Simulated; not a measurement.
## WSe2 (layered bulk) (P6_3/mmc): a band-gap study from PBEsol to G0W0 at the band limit

Aim: a best estimate of the quasiparticle gap of WSe2 (layered bulk) (P6_3/mmc), with each correction and its cost laid out.

Method: density functionals, hybrids, G0W0, plane waves, PAW.

**Experimental background.**

- Gap 1.65 eV: direct gap (A transition); photoreflectance; 295 K; bulk crystal (commercial Bridgman-grown bulk crystal) (“Photoacoustic and modulated reflectance studies of indirect and direct band gap in van der Waals crystals”, 2017, pmc:5684221).

- Gap 1.3 eV: indirect gap, valence band maximum at Gamma to conduction band minimum at Q (between Gamma and K); time-resolved ARPES, 1.59 eV pump and 30 eV probe; bulk crystal (“Time-resolved XUV ARPES with tunable 24–33 eV laser pulses at 30 meV resolution”, 2019, pmc:6684652).

- Gap 1.614 eV: optical gap from dominant PL peak (768 nm); photoluminescence, 532 nm excitation; 300 K; film (about 10 nm thick film by selenisation of sputtered W on SiO2/Si) (“Growth of Large Area WSe2 and Observation of Photogenerated Inversion Layer in DMOS Configuration”, 2024, arxiv:2410.19127).

### 1. Starting point

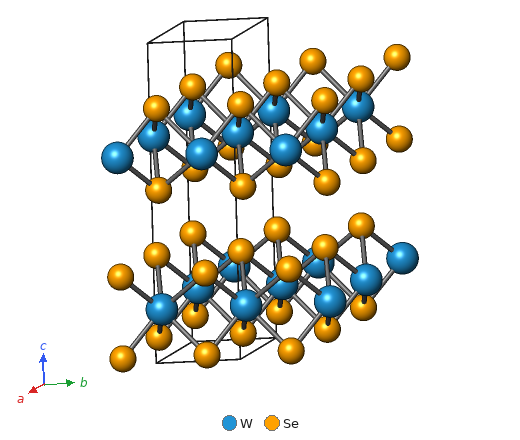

The cell as given, slightly off an axis (tungsten blue, selenium orange). 3×3×1 cells are drawn.

The start is a generated structure, not a measured one. Spin-orbit coupling is left out unless a step names it.

### 2. Relaxing the structure

A relaxation at this level of theory: leftover forces would pass straight into the levels.

This step: DFT, PBEsol-D3(BJ), plane waves, PAW; PAW set soft_1.

input.yaml reads:

```yaml
crystal:
  lattice:
    - [3.32, 0.0, 0.0]
    - [-1.66, 2.8752043406, 0.0]
    - [0.0, 0.0, 13.0799999995]
  atoms:
    - { symbol: W, position: [0.3333333333, 0.6666666667, 0.25] }
    - { symbol: Se, position: [0.6666666667, 0.3333333333, 0.377675841] }
    - { symbol: Se, position: [0.6666666667, 0.3333333333, 0.122324159] }
    - { symbol: W, position: [0.6666666667, 0.3333333333, 0.75] }
    - { symbol: Se, position: [0.3333333333, 0.6666666667, 0.877675841] }
    - { symbol: Se, position: [0.3333333333, 0.6666666667, 0.622324159] }
kpoints:
  mp_grid: { grid: [9, 9, 2] }
hamiltonian:
  xc: pbesol
  dispersion: d3bj
  pseudopotentials: { kind: paw, paw: { folder: soft_1 }, xc_functional: pbe }
scf:
  occupations: { method: fermi_dirac, width: 0.02 }
relax:
  f_tol: 0.01
  max_steps: 100
  cell: {}
```

Command:

```bash
dft run input.yaml --threads 3 --pin off --max-ram 92160MiB --backend cuda --events-out ev --progress --plain --runs-dir out --devices 1 --max-vram 13GiB
```

Numbers of over 12 decimals in the logs are rounded to 6 here.

Output:

```text
GPUs: using 1 of 1 available (devices: 1).
Engine: dft, x86_64-unknown-linux-gnu
Pseudopotentials: kind: paw
Pseudopotential: W, paw, valence charge 14, recommended cutoff 420 eV (normal), soft_1/W.paw
Pseudopotential: Se, paw, valence charge 16, recommended cutoff 420 eV (normal), soft_1/Se.paw
Functional definition: PBEsol
  exchange = pbesol_x
  correlation = pbesol_c
device memory: the entry about to start is reckoned to put 2.2 GiB on a device that reports 45.3 GiB free (of which the cap on the GPU budget leaves the run 13.0 GiB)
GPU FFT provider: cuFFT
GPU libraries: cuBLAS 13.8.2, cuFFT 12.4.0, cuSOLVER 12.3.4
Crystal: 6 atoms, lattice volume = 124.857 Å³
Basis set: ecut = 420 eV, 2503 PW (Γ), exchange–correlation on 48×48×180 points (8 copies of the dense FFT grid, shifted against one another)
Bands: 56, of which v1, the nominal top of the filled ones, is band 46 counted from 1 (45 counted from 0)
Symmetry: 24 space group operations
Space group: P63/mmc (ITA 194), of the structure as read, at distance tolerance 5.0e-5 Å
k-points: 24 of 162
Non-local potential: W, projectors of the file, l = 0: 3, l = 1: 2, l = 2: 2, l = 3: 1
Non-local potential: Se, projectors of the file, l = 0: 2, l = 1: 2, l = 2: 3, l = 3: 1
PAW form: soft (Blöchl's): semilocal exchange-correlation on the pseudo side does not see the compensation charge
PAW frozen core: W, regenerated for the run's functional, and the local potential with it (the file was generated under x = pbe(κ = 0.804, μ = 0.219515), c = pbe(β = 0.066725))
PAW frozen core: Se, regenerated for the run's functional, and the local potential with it (the file was generated under x = pbe(κ = 0.804, μ = 0.219515), c = pbe(β = 0.066725))
PAW one-centre angular grid: W, 590 points (default); XC on 64 Gauss nodes
PAW one-centre angular grid: Se, 590 points (default); XC on 64 Gauss nodes
Initial density: superposition of atomic densities (chi_scale 0.1, normalization cell, long waves kept (reshape's long-wave potential 0.04 eV rms))
Initial wavefunctions: pseudopotential atomic-orbital guess
GPU buffer pool allocated for 51840 grid points (all kernels)
GPU transforms: local potential and band sums: pruned to the plane-wave sphere, on 24×24×90
Functional: x = pbesol(κ = 0.804, μ = 0.123457), c = pbesol(β = 0.046)
SCF iter   1: F=—  HF=-42219.162309 eV  |F-HF|=—  |Δ(HF+E_count)|=         —  Δρ=3.55e-2  dr2=5.25e0  ethr=3.10e-3  ⟨swp⟩=6.8  Hψ=4920  notcnv=0
preconditioner: auto → Resta (q_TF=auto, 2.593 Å⁻¹)  ε∞=6.1  [insulator: Δε(μ)=0.771 eV  Ē_g=8.852 eV  σ=0.020 eV  W_gap=1.00  n_scr=40 (ndim 8)  ℏωp=19.9 eV  f_vac=0.026  D(μ)=0.00/eV (n_scr^D=0)  ε∞_Penn≈6.1]
[...]
basis re-selected at this cell: Δ(F+E_penalty+E_count) = +2.663e-3 eV, ΔP = -0.007 GPa vs the last step (what re-selecting the basis moved, of the pressure what is left beyond the Pulay correction that the steps carried, after the strain that the cell walked since its last selection, with what the two solves' SCF thresholds leave and, on support functions, any second-order correction that the steps lacked; it is no m [...]
SCF converged after 7 iterations
Free energy (F): -42218.349484 eV
Harris-Foulkes:  -42218.349484 eV  (|F-HF|=1.46e-11)
Internal energy: -42218.349484 eV  (E = F + TS)
E sigma→0 (E₀):  -42218.349484 eV
Fermi energy:    14.371202 eV
--- Per-component energies (eV) ---
  E_band       = -1603.286768
  E_kinetic    = 1295.703205
  E_local      = -11272.070305  (includes V_loc(G=0)·N_el)
  E_nonlocal   = -1455.828907
  E_hartree    = 5871.514159
  E_xc         = -874.490432
  E_vxc        = -829.481498  (∫ρ·V_xc dr)
  E_paw        = -25247.278927  (= ΣΔE_a)
  E_vpaw       = -1084.636528  (= ΣTr[D̂ρ^β])
  E_aug_tail   = -0.001149  (compensation charges beyond the density's cutoff)
  E_ewald      = -10537.513878
  E_disp       = -2.860772  (pairwise vdW)
  E_core_change = 4.477523  (= ΣΔE_core)
  E_smearing   = -0.000000  (= −TS)
  E_closure    = 0.000000  (closes the sum)
  Σ components = -42218.349484   (vs F -42218.349484, Δ=0.00e0)
--- Forces (eV/Å), atoms counted from 1 ---
  atom   1  W     -0.00000000     0.00000000    -0.00000000
  atom   2  Se     0.00000000    -0.00000000     0.00056873
  atom   3  Se     0.00000000    -0.00000000    -0.00056873
  atom   4  W      0.00000000    -0.00000000     0.00000000
  atom   5  Se     0.00000000     0.00000000     0.00056873
  atom   6  Se    -0.00000000     0.00000000    -0.00056873
  max |Σ_I F_I| component: 1.27e-17 eV/Å
--- Stress (GPa, compression-positive) ---
       -0.016234       0.000000      -0.000000
        0.000000      -0.016234       0.000000
       -0.000000       0.000000      -0.002811
  P = ⅓ Tr σ = -0.0118 GPa (-0.118 kbar)
--- Band table (eV; the first three rows and the last of 24) ---
  k-point 0: bands = [... 42 lower, 12.5040, 12.5093, 13.2007, 13.9835, 16.6451, 16.6451, 16.6619, 16.6619, ... 6 higher]
  k-point 1: bands = [... 42 lower, 12.4531, 12.4531, 13.7969, 13.7969, 16.6339, 16.6339, 16.6339, 16.6339, ... 6 higher]
  k-point 2: bands = [... 42 lower, 12.3352, 12.5790, 13.2566, 13.5917, 16.1537, 16.3479, 16.3775, 16.4449, ... 6 higher]
  k-point 23: bands = [... 42 lower, 11.0054, 11.0054, 13.4789, 13.4789, 15.4106, 15.4106, 16.1625, 16.1625, ... 6 higher]
--- Relaxed structure (6 steps of the walk, 6 accepted, 1 SCFs on fresh bases) ---
  F+E_penalty+E_count = -42218.34948388 eV   max|allowed force component| = 5.687e-4 eV/Å   (the final SCF, on the basis selected at the relaxed cell)
  cell:  # Å, volume = 112.2063 Å³
    - [3.230675, 0.0, 0]
    - [-1.615338, 2.797847, 0]
    - [0, 0, 12.413664]
  atoms:
    - { symbol: W, position: [0.333333, 0.666667, 0.250000] }
    - { symbol: Se, position: [0.666667, 0.333333, 0.385415] }
    - { symbol: Se, position: [0.666667, 0.333333, 0.114585] }
    - { symbol: W, position: [0.666667, 0.333333, 0.750000] }
    - { symbol: Se, position: [0.333333, 0.666667, 0.885415] }
    - { symbol: Se, position: [0.333333, 0.666667, 0.614585] }
```

Run time: 16 s. Hardware: 1 × NVIDIA H100 80GB HBM3 (shared by 6 runs) with 3 threads of AMD EPYC 7R13 (Zen 3), shared host; peak memory 0.98 GiB; 11 s of CPU time.

The steps of the relaxation:

```
step  energy less that of the first step (eV)  largest force component (eV/Å)  pressure (GPa)  volume (Å³)
   1                                   0.0000                          0.2343           -6.70       124.86
   2                                  -0.1320                          0.2403            4.67       110.04
   3                                  -0.2273                          0.2021           -0.25       110.60
   4                                  -0.2373                          0.0017           -0.84       113.79
   5                                  -0.2400                          0.1389            0.75       111.93
   6                                  -0.2423                          0.0001            0.00       112.21
  7*                                  -0.2397                          0.0006           -0.01       112.21
```

Relaxation steps marked * repeat the geometry before them on a plane-wave basis chosen anew for their cell, so energy and pressure can jump there.

The run keeps the 24 symmetry operations that it works with, so distortions that break them were not tested.

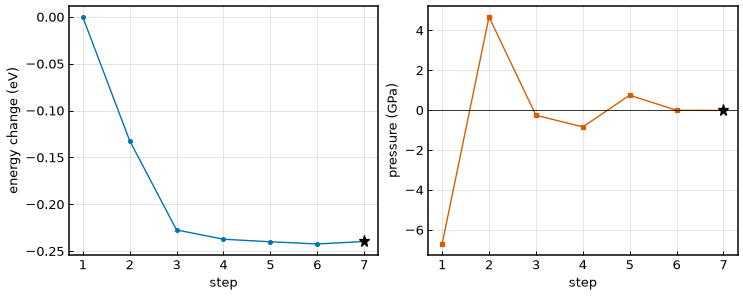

Energy and pressure along the relaxation. Stars mark steps on a basis chosen anew.

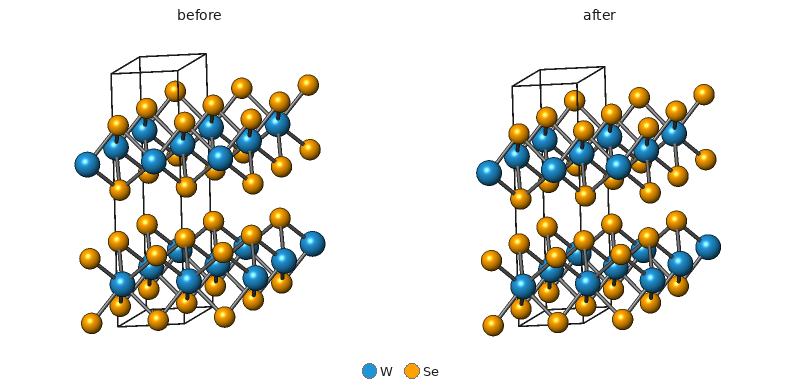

The structure before and after the relaxation, drawn at the same scale.

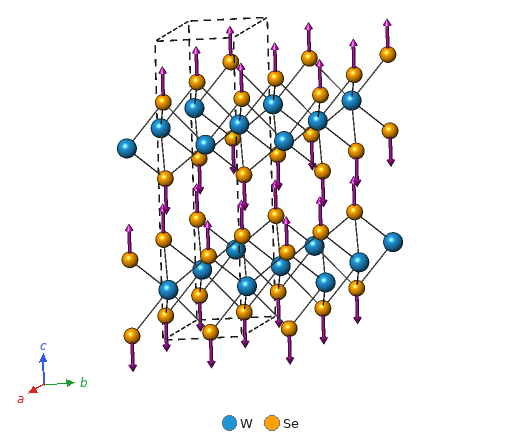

Displacements in the relaxation, exaggerated, measured against the changing cell; the longest in the cell stands for 0.10 Å. 3×3×1 cells are drawn.

```
conventional cell, symmetrised  before   after   change
                         a (Å)   3.320   3.231   -2.7 %
                         b (Å)   3.320   3.231   -2.7 %
                         c (Å)  13.080  12.414   -5.1 %
              volume (Å³/atom)   20.81   18.70  -10.1 %
```

The atoms that moved most (Å, as changes of fractional coordinates times the final cell):

```
atom     dx     dy      dz  length
 Se6  0.000  0.000  -0.096   0.096
 Se5  0.000  0.000   0.096   0.096
 Se3  0.000  0.000  -0.096   0.096
 Se2  0.000  0.000   0.096   0.096
```

Final coordinates:

```cif
data_structure
_symmetry_space_group_name_H-M 'P 1'
_symmetry_Int_Tables_number 1
_cell_length_a 3.2307
_cell_length_b 3.2307
_cell_length_c 12.4137
_cell_angle_alpha 90.000
_cell_angle_beta 90.000
_cell_angle_gamma 120.000
_cell_volume 112.21
loop_
_atom_site_label
_atom_site_type_symbol
_atom_site_fract_x
_atom_site_fract_y
_atom_site_fract_z
_atom_site_occupancy
W1 W 0.33333 0.66667 0.25000 1
Se2 Se 0.66667 0.33333 0.38541 1
Se3 Se 0.66667 0.33333 0.11459 1
W4 W 0.66667 0.33333 0.75000 1
Se5 Se 0.33333 0.66667 0.88541 1
Se6 Se 0.33333 0.66667 0.61459 1
```

### 3. PBEsol bands

The cheap functional maps the bands first; the places of the edges decide which points the dearer methods must see.

This step: DFT, PBEsol, plane waves, PAW; PAW set soft_1.

input.yaml reads:

```yaml
crystal:
  lattice:
    - [3.2306754271, 0.0, 0.0]
    - [-1.6153377135, 2.7978469912, 0.0]
    - [0.0, 0.0, 12.4136638]
  atoms:
    - { symbol: W, position: [0.3333333333, 0.6666666667, 0.25] }
    - { symbol: Se, position: [0.6666666667, 0.3333333333, 0.3854146476] }
    - { symbol: Se, position: [0.6666666667, 0.3333333333, 0.1145853524] }
    - { symbol: W, position: [0.6666666667, 0.3333333333, 0.75] }
    - { symbol: Se, position: [0.3333333333, 0.6666666667, 0.8854146476] }
    - { symbol: Se, position: [0.3333333333, 0.6666666667, 0.6145853524] }
kpoints:
  mp_grid: { grid: [12, 12, 2] }
  band_path:
    path:
      - [[0.0, 0.0, 0.0], [0.5, 0.0, 0.0], [0.33333333, 0.33333333, 0.0], [0.0, 0.0, 0.0], [0.0, 0.0, 0.5], [0.5, 0.0, 0.5], [0.33333333, 0.33333333, 0.5], [0.0, 0.0, 0.5]]
      - [[0.5, 0.0, 0.5], [0.5, 0.0, 0.0]]
      - [[0.33333333, 0.33333333, 0.5], [0.33333333, 0.33333333, 0.0]]
    npoints: 10
hamiltonian:
  xc: pbesol
  pseudopotentials: { kind: paw, paw: { folder: soft_1 }, xc_functional: pbe }
scf:
  occupations: { method: fermi_dirac, width: 0.02 }
  n_extra_bands: 6
output:
  eigenvalues: true
  forces: true
  stress: true
  write_density: true
  write_potential: true
  elf: true
  volumetric_format: npy
```

Output:

```text
[...]
GPUs: using 1 of 1 available (devices: 1).
[...]
GPU FFT provider: cuFFT
GPU libraries: cuBLAS 13.8.2, cuFFT 12.4.0, cuSOLVER 12.3.4
Crystal: 6 atoms, lattice volume = 112.206 Å³
Basis set: ecut = 420 eV, 2249 PW (Γ), exchange–correlation on 48×48×180 points (8 copies of the dense FFT grid, shifted against one another)
Bands: 52, of which v1, the nominal top of the filled ones, is band 46 counted from 1 (45 counted from 0)
Symmetry: 24 space group operations
[...]
k-points: 38 of 288
[...]
GPU buffer pool allocated for 51840 grid points (all kernels)
[...]
SCF iter   1: F=—  HF=-42216.791955 eV  |F-HF|=—  |Δ(HF+E_count)|=         —  Δρ=3.98e-2  dr2=6.87e0  ethr=3.10e-3  ⟨swp⟩=6.0  Hψ=6991  notcnv=0
[...]
SCF iter   8: F=-42215.489006 eV  HF=-42215.489006 eV  |F-HF|=1.16e-7  |Δ(HF+E_count)|=   2.56e-6  Δρ=1.14e-5  dr2=9.31e-8  ethr=1.09e-10  ⟨swp⟩=10.6  Hψ=16568  notcnv=0
SCF 1 converged in 8 iterations: F = -42215.489006 eV  dr2 = 9.31e-8
[...]
NSCF: frozen V_eff on 93 k-points
SCF converged after 8 iterations
Free energy (F): -42215.489006 eV
[...]
Internal energy: -42215.489006 eV  (E = F + TS)
E sigma→0 (E₀):  -42215.489006 eV
Fermi energy:    14.318520 eV
[...]
--- Forces (eV/Å), atoms counted from 1 ---
  atom   1  W     -0.00000000     0.00000000     0.00000000
  atom   2  Se     0.00000000    -0.00000000    -0.01572896
  atom   3  Se     0.00000000    -0.00000000     0.01572896
  atom   4  W      0.00000000    -0.00000000     0.00000000
  atom   5  Se    -0.00000000     0.00000000    -0.01572896
  atom   6  Se    -0.00000000     0.00000000     0.01572896
  max |Σ_I F_I| component: 1.39e-17 eV/Å
--- Stress (GPa, compression-positive) ---
        4.140330      -0.000000       0.000000
       -0.000000       4.140330       0.000000
        0.000000       0.000000       4.257871
  P = ⅓ Tr σ = 4.1795 GPa (41.795 kbar)
--- Band table (eV; the first three rows and the last of 38) ---
  k-point 0: bands = [... 42 lower, 12.5041, 12.5093, 13.2007, 13.9836, 16.6451, 16.6451, 16.6619, 16.6619, ... 2 higher]
  k-point 1: bands = [... 42 lower, 12.4531, 12.4531, 13.7970, 13.7970, 16.6339, 16.6339, 16.6339, 16.6339, ... 2 higher]
  k-point 2: bands = [... 42 lower, 12.4176, 12.5533, 13.2999, 13.7611, 16.4284, 16.4716, 16.4891, 16.5055, ... 2 higher]
  k-point 37: bands = [... 42 lower, 11.0054, 11.0054, 13.4789, 13.4789, 15.4107, 15.4107, 16.1625, 16.1625, ... 2 higher]
```

It took 11 s on 1 × NVIDIA H100 80GB HBM3 (shared by 6 runs) with 3 threads; peak memory 1 GiB; 6.6 s of CPU time.

The column dr2 measures how far the density is from self-consistency, as an energy; F and HF (Harris–Foulkes) agree once it is small.

This step gave:

```yaml
pressure: 4.180 GPa
filled_bands: 46
gap: 0.7057 eV
valence_top_at: Γ
conduction_bottom_at: k = (0.167, 0.167, 0.000)
least_direct_gap: 1.653 eV
```

The gap is indirect, with the least direct gap 0.95 eV higher. The pressure of 4 GPa says that this functional would expand the cell; it is kept.

Electronic bands along the path, in eV, zero at the top of the highest nominally filled band:

```
    point  band 43  band 44  band 45  band 46  band 47  band 48  band 49  band 50
        Γ    -1.48    -1.47    -0.78     0.00     2.66     2.66     2.68     2.68
        M    -1.68    -1.46    -1.44    -1.00     2.19     2.24     2.30     2.80
        K    -2.61    -2.61    -0.67    -0.25     1.40     1.43     1.43     2.99
        Γ    -1.48    -1.47    -0.78     0.00     2.66     2.66     2.68     2.68
        A    -1.53    -1.53    -0.19    -0.19     2.65     2.65     2.65     2.65
        L    -1.53    -1.53    -1.23    -1.23     2.26     2.26     2.55     2.55
        H    -2.98    -2.98    -0.50    -0.50     1.43     1.43     2.18     2.18
        A    -1.53    -1.53    -0.19    -0.19     2.65     2.65     2.65     2.65
jump to L    -1.53    -1.53    -1.23    -1.23     2.26     2.26     2.55     2.55
        M    -1.68    -1.46    -1.44    -1.00     2.19     2.24     2.30     2.80
jump to H    -2.98    -2.98    -0.50    -0.50     1.43     1.43     2.18     2.18
        K    -2.61    -2.61    -0.67    -0.25     1.40     1.43     1.43     2.99
```

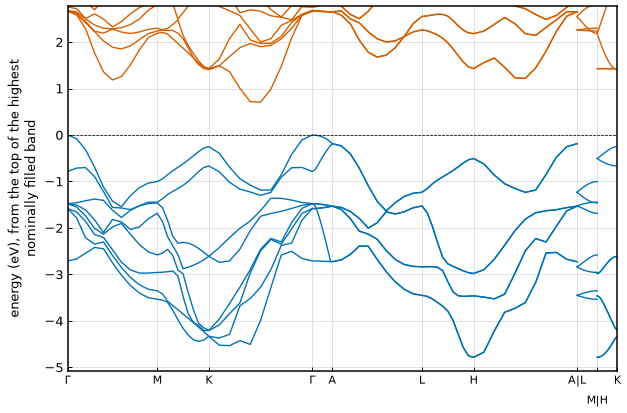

Electronic bands along the path; lines of filled and empty bands in two colours.

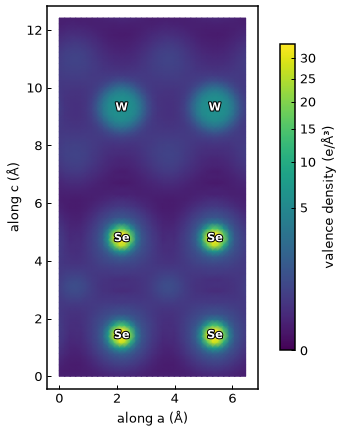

Valence density in the ac plane at fractional y = 0.333, with atoms of Se and W within 0.2 Å of it. It is the smooth field of the valence electrons, not physical close to the nuclei. The colour scale is stretched toward low values.

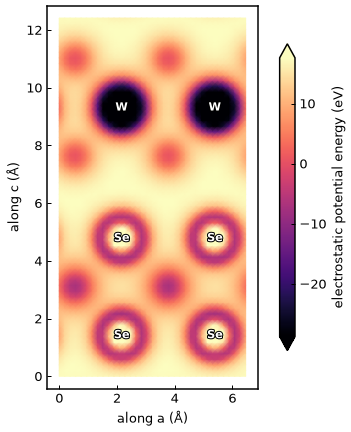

Electrostatic potential energy in the ac plane at fractional y = 0.333, with atoms of Se and W within 0.2 Å of it. With pseudopotentials it is smooth inside the atoms' cores, unlike the true potential.

### 4. PBEsol+SOC

The many-body steps leave out spin-orbit coupling, so its effect is taken from a two-component run, with twice the bands.

This step: DFT, PBEsol with spin-orbit coupling, plane waves, PAW; PAW set soft_1.

input.yaml reads:

```yaml
crystal:
  lattice:
    - [3.2306754271, 0.0, 0.0]
    - [-1.6153377135, 2.7978469912, 0.0]
    - [0.0, 0.0, 12.4136638]
  atoms:
    - { symbol: W, position: [0.3333333333, 0.6666666667, 0.25] }
    - { symbol: Se, position: [0.6666666667, 0.3333333333, 0.3854146476] }
    - { symbol: Se, position: [0.6666666667, 0.3333333333, 0.1145853524] }
    - { symbol: W, position: [0.6666666667, 0.3333333333, 0.75] }
    - { symbol: Se, position: [0.3333333333, 0.6666666667, 0.8854146476] }
    - { symbol: Se, position: [0.3333333333, 0.6666666667, 0.6145853524] }
kpoints:
  mp_grid: { grid: [12, 12, 2] }
  band_path:
    path:
      - [0.0, 0.0, 0.0]
      - [0.5, 0.0, 0.0]
      - [0.33333333, 0.33333333, 0.0]
      - [0.0, 0.0, 0.5]
      - [0.5, 0.0, 0.5]
      - [0.33333333, 0.33333333, 0.5]
      - [0.1666666667, 0.1666666667, 0.0]
    npoints: 1
hamiltonian:
  xc: pbesol
  pseudopotentials: { kind: paw_fr, paw: { folder: soft_1 }, xc_functional: pbe }
scf:
  occupations: { method: fermi_dirac, width: 0.02 }
  n_extra_bands: 12
magnetization:
  noncollinear: true
  spin_orbit: true
output:
  eigenvalues: true
  forces: true
  stress: true
```

Output:

```text
[...]
GPUs: using 1 of 1 available (devices: 1).
[...]
non-collinear run that drives no moment, with spin-orbit: no starting moment large enough to seed its density (crystal.atoms[].spin), no starting occupations that ask for one, no magnetisation constraint and no magnetic field, so the semilocal B_xc is pinned to zero
[...]
k-point 1: bands = [... 88 lower, 13.8478, 13.8478, 13.8478, 13.8478, 16.4863, 16.4863, 16.4863, 16.4863, ... 8 higher]
  k-point 2: bands = [... 88 lower, 13.2904, 13.2904, 13.8215, 13.8215, 16.3557, 16.3557, 16.4219, 16.4219, ... 8 higher]
  k-point 37: bands = [... 88 lower, 13.2807, 13.2807, 13.6948, 13.6948, 15.3406, 15.3406, 15.4034, 15.4034, ... 8 higher]
[key lines of the parts left out:]
SCF converged after 9 iterations
Magnetization: |M| = 0.0000 μB,  M = (+0.0000, +0.0000, +0.0000) μB
Free energy (F): -42264.381745 eV
Fermi energy:    14.354507 eV
P = ⅓ Tr σ = 4.1901 GPa (41.901 kbar)
```

Elapsed: 17 s, on 1 × NVIDIA H100 80GB HBM3 (shared by 6 runs) with 3 threads; peak memory 1.1 GiB.

Numbers from this step:

| Item | Value |
| --- | --- |
| pressure | 4.190 GPa |
| gap | 0.6405 eV |
| valence top at | Γ |
| conduction bottom at | k = (0.167, 0.167, 0.000) |
| least direct gap | 1.356 eV |

The gap stands −0.07 eV against PBEsol.

(Part 1 of 2 ends here.)

[Paths, hosts, dates, memory and timing lines, banners, echoed tables and standing remarks are left out of the program output.]

[Logs are printed without paths, hosts, clocks, repeated set-up lines and the standing remarks that a program may print on its own settings, such as how far it seeks lower states.]

[Runs of the session that timed out or met a known fault of the program may be left out.]

[Cells called generated may have been cut or substituted from an entry of the Crystallography Open Database or the Materials Project.]

[Hosts, paths, dates, database ids (printed as entryN), source tags and the programs' standing remarks are cut or masked in the printed files.]
